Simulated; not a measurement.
# GeH₄O₄: single points with varied inputs

How do the results and run time of GeH₄O₄ respond when the settings are drawn wide?

Method: the settings change from run to run; program: unnamed code, Gaussian basis.

## Step 1: The molecule

An earlier PBE0-D4 in a triple-zeta def2 set relaxation fixed the geometry.

SMILES `[OH][Ge]([OH])([OH])[OH]`, 9 atoms, charge 0, spin multiplicity 1.

Atoms are counted from 1 here; the program's logs count them from 0.

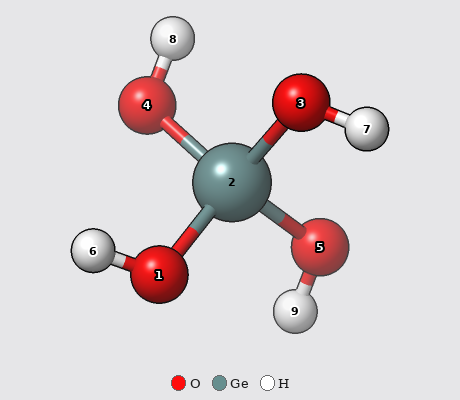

The geometry (oxygen red, germanium teal, hydrogen white); atoms are numbered from 1 in the order of the file.

Geometry (Å):

```
atom    x (Å)    y (Å)    z (Å)
  O1  -0.1197   1.5135  -0.8806
 Ge2   0.0001  -0.0001   0.0000
  O3   1.4888  -0.9063  -0.2084
  O4  -1.2858  -1.0251  -0.6137
  O5  -0.0831   0.4179   1.7028
  H6  -0.4921   1.3903  -1.7578
  H7   2.1575  -0.6514   0.4327
  H8  -1.0742  -1.9583  -0.5266
  H9  -0.5914   1.2195   1.8516
```

## Step 2: B2PLYP/x2c-TZVPPall

Set apart from the defaults: atoms shaken by 0.03 Å, density fitting with def2-universal-jkfit, high accuracy.

File in.yaml:

```yaml
crystal:
  periodic: [false, false, false]
  atoms:
    - {symbol: O, position_ang: [-0.130941, 1.477051, -0.857101]}
    - {symbol: Ge, position_ang: [-0.038816, -0.001832, 0.001909]}
    - {symbol: O, position_ang: [1.523616, -0.960392, -0.207992]}
    - {symbol: O, position_ang: [-1.293198, -1.048624, -0.620981]}
    - {symbol: O, position_ang: [-0.065258, 0.373792, 1.689969]}
    - {symbol: H, position_ang: [-0.498557, 1.387425, -1.765887]}
    - {symbol: H, position_ang: [2.129409, -0.657228, 0.344045]}
    - {symbol: H, position_ang: [-1.123145, -1.954766, -0.549381]}
    - {symbol: H, position_ang: [-0.606633, 1.207993, 1.838916]}
basis:
  gaussian: {orbitals: x2c-TZVPPall, fitting: {mean_field: def2-universal-jkfit}}
hamiltonian: {xc: {name: B2PLYP}}
accuracy: high
```

On the command line:

```
> dft run in.yaml --threads 4 --pin off --events-out ev --progress --plain --max-ram 10444MiB
```

Log:

```text
Functional definition: B2PLYP
  name "B2PLYP"
  cite "Grimme, J. Chem. Phys. 124, 034108 (2006) doi:10.1063/1.2148954"
  cite "Becke, Phys. Rev. A 38, 3098 (1988) doi:10.1103/PhysRevA.38.3098"
  cite "Lee, Yang & Parr, Phys. Rev. B 37, 785 (1988) doi:10.1103/PhysRevB.37.785"
  parameter a = 0.53
  parameter c = 0.27
  exchange = (1 - a)*b88_x + a*exact_x
  correlation = (1 - c)*lyp_c + c*(mp2_os + mp2_ss)
646 factors; integrals over basis functions are off by at most 9.2e-1 eV
mean field evaluation 1: about -65339.6305 eV, gradient 8.6e1 eV
mean field evaluation 2: about -65339.6321 eV, gradient 8.6e1 eV
mean field evaluation 4: about -65350.6181 eV, gradient 4.7e0 eV
mean field evaluation 8: about -65350.6369 eV, gradient 2.1e-2 eV
mean field evaluation 16: about -65350.6369 eV, gradient 1.6e-5 eV
mean field -65350.63687853 eV, -2401.5916090334 hartree, gradient 7.0e-8 eV, S^2 0.000000; 0 other end points of the search recorded, 0 dependent functions left out
13 core orbitals not correlated: weight in the atoms' cores, before any rotation towards them, 1.000 or more for the frozen orbitals, at most 0.000 for the correlated occupied ones
reference -65350.63690395 eV, -2401.5916099675 hartree; 21, 21 occupied and 194, 194 virtual orbitals, 646 factors
second order -40.01426220 eV of doubles, -0.00000000 eV of singles
Total energy: -65361.44075474 eV, -2401.9886441611 hartree
Relativity: scalar
```

It took 4.7 s on 4 threads of Arm Neoverse V2, shared host.

## Step 3: B97/def2-mTZVPP

Set apart from the defaults: coordinates scaled by 1.05, density fitting with def2-universal-jkfit, finite nuclei, high accuracy.

File in.yaml:

```yaml
crystal:
  periodic: [false, false, false]
  atoms:
    - {symbol: O, position_ang: [-0.125731, 1.589182, -0.924666]}
    - {symbol: Ge, position_ang: [0.000083, -0.000097, 0.000031]}
    - {symbol: O, position_ang: [1.563213, -0.951628, -0.218861]}
    - {symbol: O, position_ang: [-1.350141, -1.076340, -0.644353]}
    - {symbol: O, position_ang: [-0.087218, 0.438746, 1.787920]}
    - {symbol: H, position_ang: [-0.516736, 1.459839, -1.845684]}
    - {symbol: H, position_ang: [2.265414, -0.684002, 0.454331]}
    - {symbol: H, position_ang: [-1.127898, -2.056204, -0.552914]}
    - {symbol: H, position_ang: [-0.620997, 1.280505, 1.944186]}
basis:
  gaussian: {orbitals: def2-mTZVPP, fitting: {mean_field: def2-universal-jkfit}, nuclear_model: gaussian}
hamiltonian: {xc: {name: B97}}
accuracy: high
```

Launched as before.

Log:

```text
Functional definition: B97
  name "B97"
  cite "Becke, J. Chem. Phys. 107, 8554 (1997) doi:10.1063/1.475007"
  parameter cx = 0.1943
  parameter cx0 = 0.8094
  parameter cx1 = 0.5073
  parameter cx2 = 0.7481
  parameter css0 = 0.1737
  parameter css1 = 2.3487
  parameter css2 = -2.4868
  parameter cos0 = 0.9454
  parameter cos1 = 0.7471
  parameter cos2 = -4.5961
  exchange = spin_sum(e_x_unif_s*poly(b97_u_x, cx0, cx1, cx2)) + cx*exact_x
  correlation = spin_sum(e_c_pw_same_spin*poly(b97_u_same, css0, css1, css2))
      + integral(e_c_pw_opposite_spin*poly(b97_u_opposite, cos0, cos1, cos2))
646 factors; integrals over basis functions are off by at most 8.8e-1 eV
mean field evaluation 1: about -64756.1797 eV, gradient 1.0e2 eV
mean field evaluation 2: about -64723.0351 eV, gradient 1.7e2 eV
mean field evaluation 4: about -64771.6318 eV, gradient 4.9e0 eV
mean field evaluation 8: about -64771.6566 eV, gradient 1.5e-2 eV
mean field evaluation 16: about -64771.6566 eV, gradient 4.7e-7 eV
mean field -64771.65664488 eV, -2380.3144778935 hartree, gradient 2.0e-8 eV, S^2 0.000000; 0 other end points of the search recorded, 0 dependent functions left out
reference -64771.65664652 eV, -2380.3144779540 hartree; 34, 34 occupied and 118, 118 virtual orbitals, 646 factors
Total energy: -64771.65664652 eV, -2380.3144779540 hartree
```

It took 8.5 s on 4 threads of Arm Neoverse V2, shared host.

## Step 4: B97M-V/def2-SVPD

Options: atoms shaken by 0.03 Å, a grid of angular degree 23.

File in.yaml:

```yaml
crystal:
  periodic: [false, false, false]
  atoms:
    - {symbol: O, position_ang: [-0.126583, 1.489458, -0.882927]}
    - {symbol: Ge, position_ang: [0.012910, 0.021869, 0.006010]}
    - {symbol: O, position_ang: [1.495743, -0.962714, -0.123118]}
    - {symbol: O, position_ang: [-1.226914, -1.043399, -0.633289]}
    - {symbol: O, position_ang: [-0.105314, 0.359498, 1.728095]}
    - {symbol: H, position_ang: [-0.525727, 1.338395, -1.716165]}
    - {symbol: H, position_ang: [2.163067, -0.642407, 0.456583]}
    - {symbol: H, position_ang: [-1.062162, -1.928706, -0.571833]}
    - {symbol: H, position_ang: [-0.628744, 1.188264, 1.839535]}
basis:
  gaussian: {orbitals: def2-SVPD, final_grid: {core_spheres: 8, valence_spheres: 7, degree: 23}}
hamiltonian: {xc: {name: B97M-V}}
output: {forces: true}
```

The command is unchanged.

Log:

```text
Functional definition: B97M-V
  name "B97M-V"
  cite "Mardirossian & Head-Gordon, J. Chem. Phys. 142, 074111 (2015) doi:10.1063/1.4907719"
  cite "Becke, J. Chem. Phys. 107, 8554 (1997) doi:10.1063/1.475007"
  cite "Vydrov & Van Voorhis, J. Chem. Phys. 133, 244103 (2010) doi:10.1063/1.3521275"
  # Of w^i u^j: cxij and so on, Table III.
  parameter cx00 = 1.000
  parameter cx01 = 1.308
  parameter cx02 = 1.901
  parameter cx10 = 0.416
  parameter cx11 = 3.070
  parameter css00 = 1.000
  parameter css02 = -1.855
  parameter css10 = -5.668
  parameter css32 = -20.497
  parameter css42 = -20.364
  parameter cos00 = 1.000
  parameter cos01 = 1.573
  parameter cos03 = -6.298
  parameter cos10 = 2.535
  parameter cos32 = -6.427
  parameter b = 6.0
  parameter c = 0.01
  gx(w, u) = cx00 + cx01*u + cx02*u^2 + (cx10 + cx11*u)*w
  gss(w, u) = css00 + css02*u^2 + css10*w + (css32*w^3 + css42*w^4)*u^2
  gos(w, u) = cos00 + cos01*u + cos03*u^3 + cos10*w + cos32*w^3*u^2
  exchange = spin_sum(e_x_unif_s*gx(b97_w, b97_u_x))
  correlation = spin_sum(e_c_pw_mod_same_spin*gss(b97_w, b97_u_same))
      + integral(e_c_pw_mod_opposite_spin*gos(b97_w_opposite, b97_u_opposite)) + vv10(b, c)
1405 factors; their error is unknown
mean field evaluation 1: about -64729.7592 eV, gradient 1.0e2 eV
mean field evaluation 2: about -64684.8713 eV, gradient 1.8e2 eV
mean field evaluation 4: about -64748.1020 eV, gradient 9.8e0 eV
mean field evaluation 8: about -64748.2184 eV, gradient 2.1e-1 eV
mean field evaluation 16: about -64748.2185 eV, gradient 3.4e-5 eV
mean field -64748.21849679 eV, -2379.4531418381 hartree, gradient 3.3e-5 eV, S^2 0.000000; 0 other end points of the search recorded, 0 dependent functions left out
the calculation of the forces begins
reference -64748.21856123 eV, -2379.4531442064 hartree; 34, 34 occupied and 128, 128 virtual orbitals, 1405 factors
Total energy: -64748.21856123 eV, -2379.4531442064 hartree
Atom 0 at    -0.126583     1.489458    -0.882927 Å, force     0.513468     1.047587     0.770759 eV/Å
Atom 1 at     0.012910     0.021869     0.006010 Å, force     0.621989    -1.927161     0.586540 eV/Å
Atom 2 at     1.495743    -0.962714    -0.123118 Å, force    -1.153321     0.115515    -0.750804 eV/Å
Atom 3 at    -1.226914    -1.043399    -0.633289 Å, force    -0.913609     3.730250    -0.460774 eV/Å
Atom 4 at    -0.105314     0.359498     1.728095 Å, force    -0.758116     1.428494     0.017218 eV/Å
Atom 5 at    -0.525727     1.338395    -1.716165 Å, force    -0.604521    -0.091908    -1.336318 eV/Å
Atom 6 at     2.163067    -0.642407     0.456583 Å, force     0.909979     0.305648     0.701691 eV/Å
Atom 7 at    -1.062162    -1.928706    -0.571833 Å, force     0.756771    -3.614309     0.321131 eV/Å
Atom 8 at    -0.628744     1.188264     1.839535 Å, force     0.627359    -0.994117     0.150557 eV/Å
Dipole moment:    -0.029027     0.134387    -0.044872 e Å
```

It took 2.5 s on 4 threads of Arm Neoverse V2, shared host.

Largest force 3.868 eV/Å, dipole 0.69 D.

## Step 5: wB97M-V/def2-SVPD

Set apart from the defaults: charge -1, multiplicity 2.

File in.yaml:

```yaml
crystal:
  periodic: [false, false, false]
  atoms:
    - {symbol: O, position_ang: [-0.119744, 1.513506, -0.880634]}
    - {symbol: Ge, position_ang: [0.000079, -0.000093, 0.000029]}
    - {symbol: O, position_ang: [1.488774, -0.906312, -0.208440]}
    - {symbol: O, position_ang: [-1.285849, -1.025086, -0.613669]}
    - {symbol: O, position_ang: [-0.083065, 0.417853, 1.702781]}
    - {symbol: H, position_ang: [-0.492129, 1.390323, -1.757794]}
    - {symbol: H, position_ang: [2.157538, -0.651431, 0.432696]}
    - {symbol: H, position_ang: [-1.074189, -1.958289, -0.526585]}
    - {symbol: H, position_ang: [-0.591426, 1.219529, 1.851606]}
basis:
  gaussian: {orbitals: def2-SVPD}
total_charge: -1
magnetization: {spin_polarized: true, initial_magnetization: 1}
hamiltonian: {xc: {name: wB97M-V}}
```

The command is unchanged.

Log:

```text
Functional definition: wB97M-V
  name "wB97M-V"
  cite "Mardirossian & Head-Gordon, J. Chem. Phys. 144, 214110 (2016) doi:10.1063/1.4952647"
  cite "Becke, J. Chem. Phys. 107, 8554 (1997) doi:10.1063/1.475007"
  cite "Vydrov & Van Voorhis, J. Chem. Phys. 133, 244103 (2010) doi:10.1063/1.3521275"
  # Of w^i u^j: cxij and so on, Table III.
  parameter omega = 0.3/bohr
  parameter cx = 0.15
  parameter cx01 = 1.007
  parameter cx10 = 0.259
  parameter css00 = 0.443
  parameter css04 = -1.437
  parameter css10 = -4.535
  parameter css20 = -3.390
  parameter css43 = 4.278
  parameter cos00 = 1.000
  parameter cos10 = 1.358
  parameter cos20 = 2.924
  parameter cos21 = -8.812
  parameter cos60 = -1.390
  parameter cos61 = 9.142
  parameter b = 6.0
  parameter c = 0.01
  gx(w, u) = 1 - cx + cx01*u + cx10*w
  gss(w, u) = css00 + css04*u^4 + css10*w + css20*w^2 + css43*w^4*u^3
  gos(w, u) = cos00 + cos10*w + (cos20 + cos21*u)*w^2 + (cos60 + cos61*u)*w^6
  exchange = spin_sum(e_x_unif_sr(omega)*gx(b97_w, b97_u_x)) + cx*exact_x_sr(omega) + exact_x_lr(omega)
  correlation = spin_sum(e_c_pw_mod_same_spin*gss(b97_w, b97_u_same))
      + integral(e_c_pw_mod_opposite_spin*gos(b97_w_opposite, b97_u_opposite)) + vv10(b, c)
1421 factors; their error is unknown
499 factors; integrals over basis functions are off by at most 9.7e-6 eV
mean field evaluation 1: about -64749.8190 eV, gradient 4.0e1 eV
mean field evaluation 2: about -64749.3948 eV, gradient 4.5e1 eV
mean field evaluation 4: about -64755.5447 eV, gradient 7.8e-1 eV
mean field evaluation 8: about -64755.5617 eV, gradient 8.7e-2 eV
mean field evaluation 16: about -64755.6608 eV, gradient 2.7e-4 eV
mean field -64755.66076381 eV, -2379.7266401067 hartree, gradient 7.4e-5 eV, S^2 0.750722; 4 other end points of the search recorded, 0 dependent functions left out
reference -64755.66080516 eV, -2379.7266416264 hartree; 35, 34 occupied and 127, 128 virtual orbitals, 1421 factors
Total energy: -64755.66080516 eV, -2379.7266416264 hartree
```

Wall time 16 s (4 threads of Arm Neoverse V2, shared host); peak memory 0.96 GiB.

⟨S²⟩ 0.751.

## Step 6: BLYP/pcseg-2

This run has relativity set to none, the search for lower states set to off.

Edit in.yaml of step 5 so:

```diff
@@ -13,5 +13,5 @@
 basis:
-  gaussian: {orbitals: def2-SVPD}
-total_charge: -1
-magnetization: {spin_polarized: true, initial_magnetization: 1}
-hamiltonian: {xc: {name: wB97M-V}}
+  gaussian: {orbitals: pcseg-2}
+hamiltonian: {xc: {name: BLYP}, pseudopotentials: {relativity: none}}
+scf: {lower_state_search: off}
+output: {forces: true}
```

Launched as before.

Log:

```text
Functional definition: BLYP
  name "BLYP"
  cite "Becke, Phys. Rev. A 38, 3098 (1988) doi:10.1103/PhysRevA.38.3098"
  cite "Lee, Yang & Parr, Phys. Rev. B 37, 785 (1988) doi:10.1103/PhysRevB.37.785"
  parameter beta = 0.0042
  parameter a = 0.04918
  parameter b = 0.132
  parameter c = 0.2533
  parameter d = 0.349
  exchange = b88_x(beta = beta)
  correlation = lyp_c(a = a, b = b, c = c, d = d)
these checks for a lower state are left out or cut short: stability, starts, cluster_reference, orbital_swaps, neighbouring_geometries, increment
1196 factors; their error is unknown
mean field evaluation 1: about -64755.2240 eV, gradient 1.3e2 eV
mean field evaluation 2: about -64661.4903 eV, gradient 2.5e2 eV
mean field evaluation 4: about -64780.2541 eV, gradient 2.0e0 eV
mean field evaluation 8: about -64780.2636 eV, gradient 6.3e-2 eV
mean field evaluation 16: about -64780.2196 eV, gradient 5.6e-3 eV
mean field -64780.21963587 eV, -2380.6291620082 hartree, gradient 4.0e-6 eV, S^2 0.000000; 0 other end points of the search recorded, 0 dependent functions left out
the calculation of the forces begins
reference -64780.21998962 eV, -2380.6291750082 hartree; 34, 34 occupied and 185, 185 virtual orbitals, 1196 factors
Total energy: -64780.21998962 eV, -2380.6291750082 hartree
Atom 0 at    -0.119744     1.513506    -0.880634 Å, force     0.110570     0.876222    -0.049825 eV/Å
Atom 1 at     0.000079    -0.000093     0.000029 Å, force     0.000319     0.000804     0.000750 eV/Å
Atom 2 at     1.488774    -0.906312    -0.208440 Å, force     0.477959    -0.615235    -0.418586 eV/Å
Atom 3 at    -1.285849    -1.025086    -0.613669 Å, force    -0.793302    -0.102685    -0.377478 eV/Å
Atom 4 at    -0.083065     0.417853     1.702781 Å, force     0.204941    -0.159157     0.845600 eV/Å
Atom 5 at    -0.492129     1.390323    -1.757794 Å, force    -0.192739    -0.009256    -0.487611 eV/Å
Atom 6 at     2.157538    -0.651431     0.432696 Å, force     0.401086     0.102224     0.321153 eV/Å
Atom 7 at    -1.074189    -1.958289    -0.526585 Å, force     0.060902    -0.520111     0.026918 eV/Å
Atom 8 at    -0.591426     1.219529     1.851606 Å, force    -0.269736     0.427194     0.139078 eV/Å
Dipole moment:    -0.000028    -0.000107    -0.000028 e Å
Checks for a lower state left out: stability, starts, cluster_reference, orbital_swaps, neighbouring_geometries, increment
```

Run time: 1.2 s. Hardware: 4 threads of Arm Neoverse V2, shared host.

Largest force 0.885 eV/Å, dipole 0.00 D.

## Step 7: LC-wPBE/def2-TZVP

This run has charge +1, multiplicity 2, a point charge of 2.00 e beside it, the search for lower states set to off.

Edit in.yaml of step 6 so:

```diff
@@ -13,4 +13,6 @@
 basis:
-  gaussian: {orbitals: pcseg-2}
-hamiltonian: {xc: {name: BLYP}, pseudopotentials: {relativity: none}}
+  gaussian: {orbitals: def2-TZVP, point_charges: [{charge: 2.00, position_ang: [5.485, -0.414, 0.488]}]}
+total_charge: 1
+magnetization: {spin_polarized: true, initial_magnetization: 1}
+hamiltonian: {xc: {name: LC-wPBE}}
 scf: {lower_state_search: off}
```

Launched as before.

Log:

```text
Functional definition: LC-wPBE
  name "LC-wPBE"
  cite "Vydrov & Scuseria, J. Chem. Phys. 125, 234109 (2006) doi:10.1063/1.2409292"
  cite "Heyd & Scuseria, J. Chem. Phys. 120, 7274 (2004) doi:10.1063/1.1668634"
  cite "Ernzerhof & Perdew, J. Chem. Phys. 109, 3313 (1998) doi:10.1063/1.476928"
  cite "Perdew, Burke & Ernzerhof, Phys. Rev. Lett. 77, 3865 (1996) doi:10.1103/PhysRevLett.77.3865"
  parent pbe
  parameter omega = 0.4/bohr
  exchange = pbe_x_sr(omega) + exact_x_lr(omega)
  correlation = pbe_c
these checks for a lower state are left out or cut short: stability, starts, cluster_reference, orbital_swaps, neighbouring_geometries, increment
1138 factors; their error is unknown
336 factors; integrals over basis functions are off by at most 1.2e-5 eV
mean field evaluation 1: about -64732.8586 eV, gradient 7.5e1 eV
mean field evaluation 2: about -64725.4940 eV, gradient 8.9e1 eV
mean field evaluation 4: about -64749.3977 eV, gradient 3.8e0 eV
mean field evaluation 8: about -64749.4637 eV, gradient 3.0e-1 eV
mean field evaluation 16: about -64749.4471 eV, gradient 1.6e-2 eV
mean field evaluation 32: about -64749.4471 eV, gradient 1.2e-4 eV
mean field -64749.44714342 eV, -2379.4982937691 hartree, gradient 6.5e-6 eV, S^2 0.759707; 0 other end points of the search recorded, 0 dependent functions left out
the calculation of the forces begins
reference -64749.44714343 eV, -2379.4982937693 hartree; 34, 33 occupied and 162, 163 virtual orbitals, 1138 factors
Total energy: -64749.44714343 eV, -2379.4982937693 hartree
Atom 0 at    -0.119744     1.513506    -0.880634 Å, force     0.081872    -1.710630     0.624407 eV/Å
Atom 1 at     0.000079    -0.000093     0.000029 Å, force     2.615276     4.104885     1.177195 eV/Å
Atom 2 at     1.488774    -0.906312    -0.208440 Å, force    -0.084083    -0.053590    -0.165167 eV/Å
Atom 3 at    -1.285849    -1.025086    -0.613669 Å, force    -1.863512    -0.338000    -0.350858 eV/Å
Atom 4 at    -0.083065     0.417853     1.702781 Å, force     0.030126    -1.100630    -1.079927 eV/Å
Atom 5 at    -0.492129     1.390323    -1.757794 Å, force    -0.183912     0.504906    -0.565970 eV/Å
Atom 6 at     2.157538    -0.651431     0.432696 Å, force    -0.743941    -0.053634     0.245687 eV/Å
Atom 7 at    -1.074189    -1.958289    -0.526585 Å, force    -0.183874    -1.843771    -0.183733 eV/Å
Atom 8 at    -0.591426     1.219529     1.851606 Å, force    -0.464365     0.517124     0.344838 eV/Å
Dipole moment:    -1.007149    -0.410153    -0.216442 e Å
Checks for a lower state left out: stability, starts, cluster_reference, orbital_swaps, neighbouring_geometries, increment
```

Wall time 3.3 s (4 threads of Arm Neoverse V2, shared host).

Largest force 5.008 eV/Å, ⟨S²⟩ 0.760.

## Step 8: BHLYP/def2-SVPD

This run has multiplicity 3, atoms shaken by 0.15 Å, the search for lower states set to full.

File in.yaml:

```yaml
crystal:
  periodic: [false, false, false]
  atoms:
    - {symbol: O, position_ang: [-0.017040, 1.449437, -1.089736]}
    - {symbol: Ge, position_ang: [0.086538, -0.182313, -0.225754]}
    - {symbol: O, position_ang: [1.506718, -0.816589, -0.283984]}
    - {symbol: O, position_ang: [-1.501622, -1.006272, -0.691832]}
    - {symbol: O, position_ang: [-0.010382, 0.431313, 1.721284]}
    - {symbol: H, position_ang: [-0.339233, 1.403915, -1.816018]}
    - {symbol: H, position_ang: [2.279537, -0.842238, 0.330495]}
    - {symbol: H, position_ang: [-1.081257, -1.785186, -0.171531]}
    - {symbol: H, position_ang: [-0.190926, 1.366982, 1.540788]}
basis:
  gaussian: {orbitals: def2-SVPD}
magnetization: {spin_polarized: true, initial_magnetization: 2}
hamiltonian: {xc: {name: BHLYP}}
scf: {lower_state_search: full}
output: {forces: true}
```

Same command.

Log:

```text
Functional definition: BHLYP
  name "BHLYP"
  cite "Becke, J. Chem. Phys. 98, 1372 (1993) doi:10.1063/1.464304"
  cite "Becke, Phys. Rev. A 38, 3098 (1988) doi:10.1103/PhysRevA.38.3098"
  cite "Lee, Yang & Parr, Phys. Rev. B 37, 785 (1988) doi:10.1103/PhysRevB.37.785"
  parameter a = 0.5
  exchange = (1 - a)*b88_x + a*exact_x
  correlation = lyp_c
1569 factors; integrals over basis functions are off by at most 1.1e-3 eV
mean field evaluation 1: about -64737.0660 eV, gradient 5.6e1 eV
mean field evaluation 2: about -64737.1870 eV, gradient 5.6e1 eV
mean field evaluation 4: about -64746.2794 eV, gradient 2.1e1 eV
mean field evaluation 8: about -64748.1769 eV, gradient 1.2e0 eV
mean field evaluation 16: about -64748.2576 eV, gradient 9.4e-2 eV
mean field evaluation 32: about -64748.2588 eV, gradient 8.0e-4 eV
mean field evaluation 64: about -64735.5021 eV, gradient 5.2e1 eV
mean field evaluation 96: about -64748.0417 eV, gradient 4.4e0 eV
mean field evaluation 128: about -64748.2588 eV, gradient 1.5e-3 eV
mean field evaluation 160: about -64748.1538 eV, gradient 1.2e0 eV
mean field evaluation 192: about -64747.8121 eV, gradient 1.1e0 eV
mean field evaluation 224: about -64745.2333 eV, gradient 2.2e1 eV
mean field -64748.25881276 eV, -2379.4546234226 hartree, gradient 3.8e-6 eV, S^2 2.009475; 10 other end points of the search recorded, 0 dependent functions left out
the calculation of the forces begins
reference -64748.25900219 eV, -2379.4546303841 hartree; 35, 33 occupied and 127, 129 virtual orbitals, 1569 factors
Total energy: -64748.25900219 eV, -2379.4546303841 hartree
Atom 0 at    -0.017040     1.449437    -1.089736 Å, force     6.990786    -0.122485    15.253613 eV/Å
Atom 1 at     0.086538    -0.182313    -0.225754 Å, force    -9.133637     4.265337    -1.778681 eV/Å
Atom 2 at     1.506718    -0.816589    -0.283984 Å, force    10.354521    -3.808802     0.127044 eV/Å
Atom 3 at    -1.501622    -1.006272    -0.691832 Å, force     1.999819    -2.028561     1.045391 eV/Å
Atom 4 at    -0.010382     0.431313     1.721284 Å, force     0.182679     0.665621     2.060866 eV/Å
Atom 5 at    -0.339233     1.403915    -1.816018 Å, force    -6.621551    -0.746483   -14.619641 eV/Å
Atom 6 at     2.279537    -0.842238     0.330495 Å, force    -1.246966     0.021973    -1.086960 eV/Å
Atom 7 at    -1.081257    -1.785186    -0.171531 Å, force    -2.289053     0.802113    -1.365481 eV/Å
Atom 8 at    -0.190926     1.366982     1.540788 Å, force    -0.236598     0.951287     0.363850 eV/Å
Dipole moment:     0.498329     0.137734     0.558977 e Å
```

Run time: 28 s. Hardware: 4 threads of Arm Neoverse V2, shared host; peak memory 0.71 GiB.

Largest force 16.780 eV/Å, dipole 3.66 D, ⟨S²⟩ 2.009.

(Part 1 of 2 ends here.)
